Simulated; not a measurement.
# SnS2 (P6_3mc): the dielectric response by several routes

Wanted: ε∞ of SnS2 (P6_3mc) from perturbation theory, a sum over states and the RPA step of G0W0, with cost.

Calculated with an electronic-structure code; linear response on LDA, plane waves, PAW.

### 1. Starting point

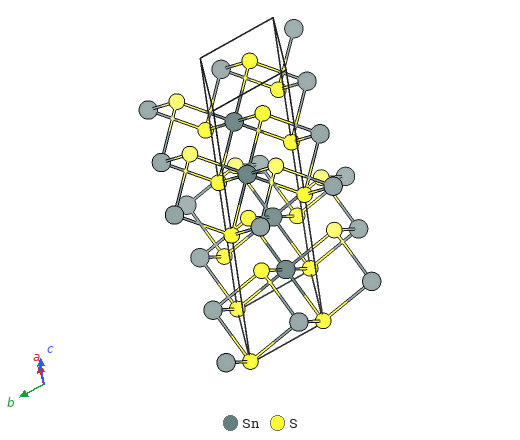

Start, viewed from a free direction; tin teal, sulfur yellow. 2×1×1 cells are drawn. Some periodic images of atoms are drawn too.

The cell and positions are those that the Materials Project relaxed with its own functionals (PBE, PBE+U or r2SCAN), kept fixed. This is not the form that SnS2 usually takes at ambient conditions.

### 2. Response to a homogeneous field

ε∞ sets how strongly the crystal screens. Perturbation theory gives it with local fields and without a sum over empty bands.

This step: dielectric response by perturbation theory, LDA, plane waves, PAW; PAW set soft_1.

File input.yaml:

```yaml
crystal:
  lattice:
    - [3.6758468805, 0.0, 0.0]
    - [-1.8379234402, 3.1833767789, 0.0]
    - [0.0, 0.0, 12.33894862]
  atoms:
    - { symbol: Sn, position: [0.33333333, 0.66666667, 0.62501007] }
    - { symbol: Sn, position: [0.66666667, 0.33333333, 0.12501007] }
    - { symbol: S, position: [0.66666667, 0.33333333, 0.74340412] }
    - { symbol: S, position: [0.33333333, 0.66666667, 0.24340412] }
    - { symbol: S, position: [0.0, 0.0, 0.00658781] }
    - { symbol: S, position: [0.0, 0.0, 0.50658781] }
kpoints:
  mp_grid: { grid: [6, 6, 2] }
hamiltonian:
  xc: lda
  pseudopotentials: { kind: paw, paw: { folder: soft_1 }, xc_functional: pbe }
scf:
  occupations: { method: fixed }
dielectric: {}
```

Started as:

```bash
> dft run input.yaml --threads 4 --pin off --max-ram 138240MiB --backend cuda --events-out ev --progress --plain --runs-dir out --devices 1 --max-vram 26GiB
```

Numbers of over 12 decimals in the logs are rounded to 6 here.

The log of the run:

```text
GPUs: using 1 of 1 available (devices: 1).
Engine: dft, x86_64-unknown-linux-gnu
Pseudopotentials: kind: paw
Pseudopotential: Sn, paw, valence charge 14, recommended cutoff 420 eV (normal), soft_1/Sn.paw
Pseudopotential: S, paw, valence charge 6, recommended cutoff 420 eV (normal), soft_1/S.paw
Functional definition: SPW92
  exchange = slater_x
  correlation = pw_c
device memory: the entry about to start is reckoned to put 1.6 GiB on a device that reports 26.9 GiB free (of which the cap on the GPU budget leaves the run 26.0 GiB)
GPU FFT provider: cuFFT
GPU libraries: cuBLAS 13.8.2, cuFFT 12.4.0, cuSOLVER 12.3.4
Crystal: 6 atoms, lattice volume = 144.386 Å³
Basis set: ecut = 420 eV, 2837 PW (Γ), exchange–correlation on 50×50×180 points (8 copies of the dense FFT grid, shifted against one another)
Bands: 32, of which v1, the nominal top of the filled ones, is band 26 counted from 1 (25 counted from 0)
Symmetry: 12 space group operations
k-points: 26 of 72 (irreducible under 2 space group operations, time reversal used)
Non-local potential: Sn, projectors of the file, l = 0: 2, l = 1: 2, l = 2: 2, l = 3: 1
Non-local potential: S, projectors of the file, l = 0: 2, l = 1: 2, l = 2: 1
PAW form: soft (Blöchl's): semilocal exchange-correlation on the pseudo side does not see the compensation charge
PAW frozen core: Sn, regenerated for the run's functional, and the local potential with it (the file was generated under x = pbe(κ = 0.804, μ = 0.219515), c = pbe(β = 0.066725))
PAW frozen core: S, regenerated for the run's functional, and the local potential with it (the file was generated under x = pbe(κ = 0.804, μ = 0.219515), c = pbe(β = 0.066725))
PAW one-centre angular grid: Sn, 590 points (default); XC on 64 Gauss nodes
PAW one-centre angular grid: S, 110 points (default); XC on 64 Gauss nodes
Initial density: superposition of atomic densities (chi_scale 0.1, normalization cell, long waves kept (reshape's long-wave potential 0.10 eV rms))
Initial wavefunctions: pseudopotential atomic-orbital guess
GPU buffer pool allocated for 56250 grid points (all kernels)
GPU transforms: local potential and band sums: pruned to the plane-wave sphere, on 25×25×90
Functional: x = slater, c = lda
SCF iter   1: F=—  HF=-15240.136561 eV  |F-HF|=—  |Δ(HF+E_count)|=         —  Δρ=2.89e-2  dr2=1.66e0  ethr=3.10e-3  ⟨swp⟩=5.0  Hψ=3481  notcnv=0  defer=104
preconditioner: auto → Resta (q_TF=auto, 2.301 Å⁻¹)  ε∞=3.1  [insulator: Δε(μ)=1.400 eV  Ē_g=15.520 eV  n_scr=38 (ndim 8)  ℏωp=22.3 eV  f_vac=0.025  ε∞_Penn≈3.1]
SCF iter   2: F=—  HF=-15239.693580 eV  |F-HF|=—  |Δ(HF+E_count)|=   4.43e-1  Δρ=1.45e-2  dr2=3.19e-1  ethr=3.10e-3  ⟨swp⟩=2.2  Hψ=1146  notcnv=0  defer=104
SCF iter   3: F=—  HF=-15239.623083 eV  |F-HF|=—  |Δ(HF+E_count)|=   7.05e-2  Δρ=3.05e-3  dr2=1.20e-2  ethr=6.14e-4  ⟨swp⟩=2.7  Hψ=1176  notcnv=0  defer=104
SCF iter   4: F=—  HF=-15239.622457 eV  |F-HF|=—  |Δ(HF+E_count)|=   6.27e-4  Δρ=1.01e-3  dr2=2.60e-3  ethr=2.30e-5  ⟨swp⟩=3.9  Hψ=1909  notcnv=0  defer=104
SCF iter   5: F=—  HF=-15239.621441 eV  |F-HF|=—  |Δ(HF+E_count)|=   1.02e-3  Δρ=3.12e-4  dr2=3.13e-4  ethr=5.01e-6  ⟨swp⟩=2.5  Hψ=1483  notcnv=0  defer=104
SCF iter   6: F=—  HF=-15239.621455 eV  |F-HF|=—  |Δ(HF+E_count)|=   1.39e-5  Δρ=2.05e-4  dr2=1.46e-4  ethr=6.02e-7  ⟨swp⟩=2.7  Hψ=1443  notcnv=0  defer=104
SCF iter   7: F=—  HF=-15239.621402 eV  |F-HF|=—  |Δ(HF+E_count)|=   5.23e-5  Δρ=9.77e-5  dr2=2.84e-5  ethr=2.80e-7  ⟨swp⟩=2.0  Hψ=961  notcnv=0  defer=87
SCF iter   8: F=—  HF=-15239.621397 eV  |F-HF|=—  |Δ(HF+E_count)|=   5.69e-6  Δρ=1.67e-5  dr2=8.92e-7  ethr=5.47e-8  ⟨swp⟩=2.1  Hψ=1089  notcnv=0  defer=68
SCF iter   9: F=—  HF=-15239.621467 eV  |F-HF|=—  |Δ(HF+E_count)|=   6.99e-5  Δρ=4.11e-6  dr2=6.32e-8  ethr=1.72e-9  ⟨swp⟩=3.0  Hψ=1295  notcnv=0  defer=59
SCF iter  10: F=—  HF=-15239.621467 eV  |F-HF|=—  |Δ(HF+E_count)|=   5.15e-9  Δρ=9.17e-7  dr2=1.56e-9  ethr=1.22e-10  ⟨swp⟩=2.5  Hψ=1195  notcnv=0  defer=59
SCF iter  11: F=-15239.621467 eV  HF=-15239.621467 eV  |F-HF|=1.82e-11  |Δ(HF+E_count)|=  5.57e-10  Δρ=1.68e-7  dr2=5.45e-11  ethr=1.00e-12  ⟨swp⟩=10.7  Hψ=4187  notcnv=0
SCF 1 converged in 11 iterations: F = -15239.621467 eV  dr2 = 5.45e-11
  greatest PAW one-centre occupation: 0.994 electrons in one spin orbital (limit 2), on the Sn atom at site 1 (counted from 0), in its partial waves of l = 2
the response reads at least the filled bands of the reference SCF and the lowest empty band at each k-point, and that SCF's band table does not vouch for those bands. The notice of the band table in this run's record says why
device memory: the entry about to start is reckoned to put 0.1 GiB (of the 0.1 GiB reckoned in all, the device holds 0.1 GiB already) on a device that reports 24.8 GiB free
device memory: the entry about to start is reckoned to put 1.8 GiB (of the 1.9 GiB reckoned in all, the device holds 0.1 GiB already) on a device that reports 24.8 GiB free
DFPT response loops at Γ: preconditioner auto → Resta (q_TF=auto, 2.301 Å⁻¹)  ε∞=7.0 (no band partly filled); β = 1.00, the filter's whole step (`scf.mixing.beta` (0.50) is not read by the response loops at its default; to damp them type it under 1.00, their step now; it binds the ground state too); Broyden in place of MSR1
── the response to a field inside a basis, on 12×12×4 k-points: an SCF that follows is theirs, and a resumed run solves both again ──
device memory: the entry about to start is reckoned to put 0.6 GiB on a device that reports 26.7 GiB free (of which the cap on the GPU budget leaves the run 25.9 GiB)
GPU FFT provider: cuFFT
GPU libraries: cuBLAS 13.8.2, cuFFT 12.4.0, cuSOLVER 12.3.4
Bands: 27, of which v1, the nominal top of the filled ones, is band 26 counted from 1 (25 counted from 0)
k-points: 84 of 576 (irreducible under 4 space group operations, time reversal used)
Initial density: handed on by an earlier stage of this run
Initial wavefunctions: pseudopotential atomic-orbital guess (no wavefunctions were taken with the density)
GPU buffer pool allocated for 56250 grid points (all kernels)
GPU transforms: band sums: pruned to the plane-wave sphere, on 25×25×90
Eigensolver: Dense (84 Hₖ)
SCF iter   1: F=—  HF=-15239.533333 eV  |F-HF|=—  |Δ(HF+E_count)|=         —  Δρ=3.05e-4  dr2=8.65e-5  ethr=1.00e-1
preconditioner: auto → Resta (q_TF=auto, 2.301 Å⁻¹)  ε∞=3.9  [insulator: Δε(μ)=1.287 eV  Ē_g=13.168 eV  n_scr=38 (ndim 8)  ℏωp=22.3 eV  f_vac=0.040  ε∞_Penn≈3.9]
SCF iter   2: F=—  HF=-15239.533325 eV  |F-HF|=—  |Δ(HF+E_count)|=   7.18e-6  Δρ=1.68e-4  dr2=2.46e-5  ethr=1.66e-7
SCF iter   3: F=—  HF=-15239.533325 eV  |F-HF|=—  |Δ(HF+E_count)|=   2.57e-7  Δρ=2.86e-5  dr2=1.48e-6  ethr=4.73e-8
SCF iter   4: F=-15239.533325 eV  HF=-15239.533325 eV  |F-HF|=2.86e-8  |Δ(HF+E_count)|=   1.52e-7  Δρ=6.81e-6  dr2=6.51e-8  ethr=2.85e-9
SCF 1 converged in 4 iterations: F = -15239.533325 eV  dr2 = 6.51e-8
device memory: the entry about to start is reckoned to put 0.1 GiB (of the 0.4 GiB reckoned in all, the device holds 0.3 GiB already) on a device that reports 26.2 GiB free (of which the cap on the GPU budget leaves the run 25.8 GiB)
device memory: the entry about to start is reckoned to put 3.3 GiB on a device that reports 24.4 GiB free
DFPT response loops at Γ: preconditioner auto → Resta (q_TF=auto, 2.301 Å⁻¹)  ε∞=6.8 (no band partly filled); β = 1.00, the filter's whole step (`scf.mixing.beta` (0.50) is not read by the response loops at its default; to damp them type it under 1.00, their step now; it binds the ground state too); Broyden in place of MSR1
SCF converged after 11 iterations
Free energy (F): -15239.621467 eV
Harris-Foulkes:  -15239.621467 eV  (|F-HF|=1.82e-11)
Internal energy: -15239.621467 eV  (E = F + TS)
E sigma→0 (E₀):  -15239.621467 eV
Fermi energy:    5.398163 eV
--- Per-component energies (eV) ---
  E_band       = -286.924683
  E_kinetic    = 760.996439
  E_local      = -3855.932569  (includes V_loc(G=0)·N_el)
  E_nonlocal   = 442.165428
  E_hartree    = 1777.590937
  E_xc         = -600.141566
  E_vxc        = -491.024380  (∫ρ·V_xc dr)
  E_paw        = -10762.749999  (= ΣΔE_a)
  E_vpaw       = -698.311720  (= ΣTr[D̂ρ^β])
  E_aug_tail   = 0.000556  (compensation charges beyond the density's cutoff)
  E_ewald      = -3003.013266
  E_core_change = 1.462573  (= ΣΔE_core)
  E_smearing   = -0.000000  (= −TS)
  E_closure    = -0.000000  (closes the sum)
  Σ components = -15239.621467   (vs F -15239.621467, Δ=0.00e0)
--- Band table (eV; the first three rows and the last of 26) ---
  k-point 0: bands = [... 22 lower, 5.1897, 5.2649, 5.2649, 5.3484, 7.1626, 8.1825, 8.9065, 8.9878, ... 2 higher]
  k-point 1: bands = [... 22 lower, 5.2300, 5.2300, 5.2300, 5.2300, 7.7708, 7.7708, 8.9464, 8.9464, ... 2 higher]
  k-point 2: bands = [... 22 lower, 4.3551, 5.2677, 5.3497, 5.3928, 8.1045, 8.2239, 9.7028, 10.0125, ... 2 higher]
  k-point 25: bands = [... 22 lower, 4.4219, 4.4219, 5.0894, 5.0894, 7.7112, 7.7112, 10.8693, 10.8693, ... 2 higher]
--- Dielectric response (ions clamped): 3 representative field directions + reference, inside a basis on a mesh of 576 k-points (Σ response iterations 18) ---
  ε∞ (high-frequency dielectric tensor):
        8.399098     0.000000     0.000000
        0.000000     8.399098    -0.000000
        0.000000    -0.000000     5.177203
  Born effective charges Z* (e; rows j = field, columns β = displacement):
    site 0:
         4.90061    0.00000    0.00000
         0.00000    4.90061    0.00000
        -0.00000    0.00000    1.50791
    site 1:
         4.90061    0.00000    0.00000
         0.00000    4.90061   -0.00000
         0.00000   -0.00000    1.50791
    site 2:
        -2.46006   -0.00000    0.00000
        -0.00000   -2.46006   -0.00000
         0.00000   -0.00000   -0.74142
    site 3:
        -2.46006   -0.00000   -0.00000
         0.00000   -2.46006    0.00000
        -0.00000    0.00000   -0.74142
    site 4:
        -2.44054   -0.00000   -0.00000
        -0.00000   -2.44054    0.00000
        -0.00000    0.00000   -0.76648
    site 5:
        -2.44054   -0.00000    0.00000
        -0.00000   -2.44054   -0.00000
        -0.00000   -0.00000   -0.76648
  Z* charge neutrality: 1.431e-2 e pre-enforcement
  solved inside a basis spanned on kpoints, on 12×12×4 k-points, its susceptibility summed on 18×18×6: ε∞ is read to err by 4.6e-2, Z* by 2.4e-2 e (field_mesh: kpoints solves on kpoints); Z* is corrected for what the basis lacks
```

Wall time 43 s (1 × NVIDIA H100 80GB HBM3 (shared by 3 runs) with 4 threads of AMD EPYC 7R13 (Zen 3), shared host); peak memory 2.5 GiB.

The column dr2 measures how far the density is from self-consistency, as an energy; F and HF (Harris–Foulkes) agree once it is small.

Numbers from this step:

- stated error of ε∞: 0.046

One over ε∞ averages 0.14, under the quarter of exact exchange in PBE0, which by this rule of thumb may open the gap too far.

High-frequency dielectric tensor:

```
8.40 0.00 0.00
0.00 8.40 0.00
0.00 0.00 5.18
```

Born effective charge (e), principal values of the symmetric part by kind of site:

```csv
atom,atoms with these values,low,middle,high,mean
Sn1,2,1.51,4.90,4.90,3.77
S3,2,-2.46,-2.46,-0.74,-1.89
S5,2,-2.44,-2.44,-0.77,-1.88
```

In full for S3:

```
-2.46  0.00  0.00
 0.00 -2.46  0.00
 0.00  0.00 -0.74
```

### 3. Independent-particle spectrum

The independent-particle spectrum shows where the oscillator strength lies, before excitons and local fields.

This step: independent-particle optics on LDA, plane waves, PAW; PAW set soft_1.

input.yaml, as its differences from that of step 2:

```diff
@@ -13,3 +13,3 @@
 kpoints:
-  mp_grid: { grid: [6, 6, 2] }
+  mp_grid: { grid: [12, 12, 2] }
 hamiltonian:
@@ -19,2 +19,4 @@
   occupations: { method: fixed }
-dielectric: {}
+  n_extra_bands: 98
+output:
+  optics: { e_range: [0, 25], de: 0.1, sigma: 0.2 }
```

The log of the run:

```text
[...]
GPUs: using 1 of 1 available (devices: 1).
[...]
GPU FFT provider: cuFFT
GPU libraries: cuBLAS 13.8.2, cuFFT 12.4.0, cuSOLVER 12.3.4
Crystal: 6 atoms, lattice volume = 144.386 Å³
Basis set: ecut = 420 eV, 2837 PW (Γ)
Bands: 124, of which v1, the nominal top of the filled ones, is band 26 counted from 1 (25 counted from 0)
Symmetry: 12 space group operations
[...]
k-points: 38 of 288
[...]
GPU buffer pool allocated for 56250 grid points (all kernels)
[...]
SCF iter   1: F=—  HF=-15240.147153 eV  |F-HF|=—  |Δ(HF+E_count)|=         —  Δρ=2.88e-2  dr2=1.65e0  ethr=3.10e-3  ⟨swp⟩=4.1  Hψ=16583  notcnv=0  defer=3647
[...]
SCF iter  11: F=-15239.634789 eV  HF=-15239.634789 eV  |F-HF|=1.82e-12  |Δ(HF+E_count)|=  1.82e-12  Δρ=2.14e-8  dr2=1.19e-12  ethr=1.00e-12  ⟨swp⟩=18.3  Hψ=45508  notcnv=0
SCF 1 converged in 11 iterations: F = -15239.634789 eV  dr2 = 1.19e-12
[...]
Optics k sum: 0 of 38 k-points
Optics k sum: 2 of 38 k-points
[...]
Optics k sum: 38 of 38 k-points
[...]
SCF converged after 11 iterations
Free energy (F): -15239.634789 eV
[...]
Internal energy: -15239.634789 eV  (E = F + TS)
E sigma→0 (E₀):  -15239.634789 eV
Fermi energy:    5.397007 eV
[...]
--- Band table (eV; the first three rows and the last of 38) ---
  k-point 0: bands = [... 22 lower, 5.1868, 5.2620, 5.2620, 5.3460, 7.1614, 8.1811, 8.9060, 8.9873, ... 94 higher]
  k-point 1: bands = [... 22 lower, 5.2271, 5.2271, 5.2271, 5.2271, 7.7694, 7.7694, 8.9459, 8.9459, ... 94 higher]
  k-point 2: bands = [... 22 lower, 4.9475, 5.2548, 5.3450, 5.3504, 7.6276, 8.3051, 9.3245, 9.3954, ... 94 higher]
  k-point 37: bands = [... 22 lower, 4.7209, 4.7209, 4.7226, 4.7226, 7.9292, 7.9292, 11.4093, 11.4093, ... 94 higher]
```

Run time: 32 s. Hardware: 1 × NVIDIA H100 80GB HBM3 (shared by 3 runs) with 4 threads; peak memory 2.1 GiB; 69 s of CPU time.

This step gave:

* ε∞ without local fields (xx, yy, zz): 9.081, 9.081, 7.820
* electrons in the f-sum (xx, yy, zz): 44.52, 44.52, 44.46
* bands in the explicit sum (the static value is completed to all bands): 124

The sum gives ε∞ = 9.08 and 7.82 without local fields.

The ε₂ has structure finer than the step of the table below, so its rows give means over 2 eV, whole bins alone (the curve runs from 0 to 25 eV). Peaks (eV: height): xx=yy 4.0: 18.8, 5.0: 15.5; zz 6.3: 16.3.

Independent particles, no local fields, Gaussian width 0.2 eV. Table of ε₂ by photon energy; means over each step:

```csv
photon energy (eV),xx=yy,zz
2,1.66,2.34
4,11.7,4.50
6,10.3,12.3
8,3.81,4.61
10,2.71,3.24
12,1.17,1.29
14,0.732,0.641
16,0.346,0.369
18,0.236,0.285
20,0.142,0.146
22,0.0882,0.0898
24,0.0683,0.0868
```

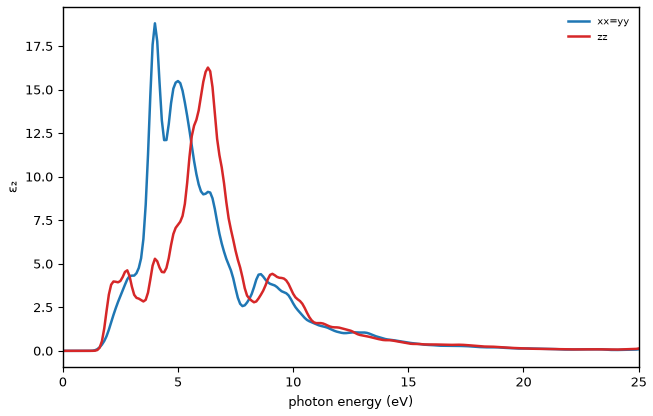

ε₂ against photon energy.

Independent particles, no local fields, Gaussian width 0.2 eV. The loss function by photon energy; read off at these points:

```csv
photon energy (eV),xx=yy,zz
0,0,0
2,0.00826,0.0258
4,0.0406,0.0520
6,0.103,0.0587
8,0.311,0.155
10,0.207,0.194
12,0.434,0.381
14,0.680,0.717
16,2.00,2.24
18,4.08,3.50
20,1.22,1.55
22,0.318,0.356
24,0.126,0.167
```

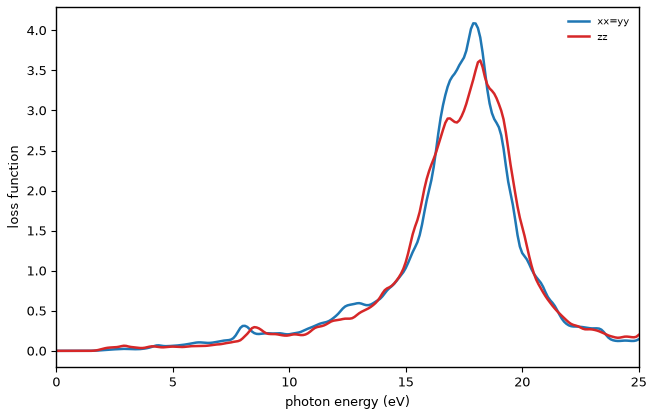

Loss function, plotted against photon energy.

(Part 1 of 2 ends here.)

[Paths, hosts, dates, memory and timing lines, banners, echoed tables and standing remarks are left out of the program output.]

[Logs are printed without paths, hosts, clocks, repeated set-up lines and the standing remarks that a program may print on its own settings, such as how far it seeks lower states.]

[Runs of the session that timed out or met a known fault of the program may be left out.]

[Cells called generated may have been cut or substituted from an entry of the Crystallography Open Database or the Materials Project.]

[Hosts, paths, dates, database ids (printed as entryN), source tags and the programs' standing remarks are cut or masked in the printed files.]
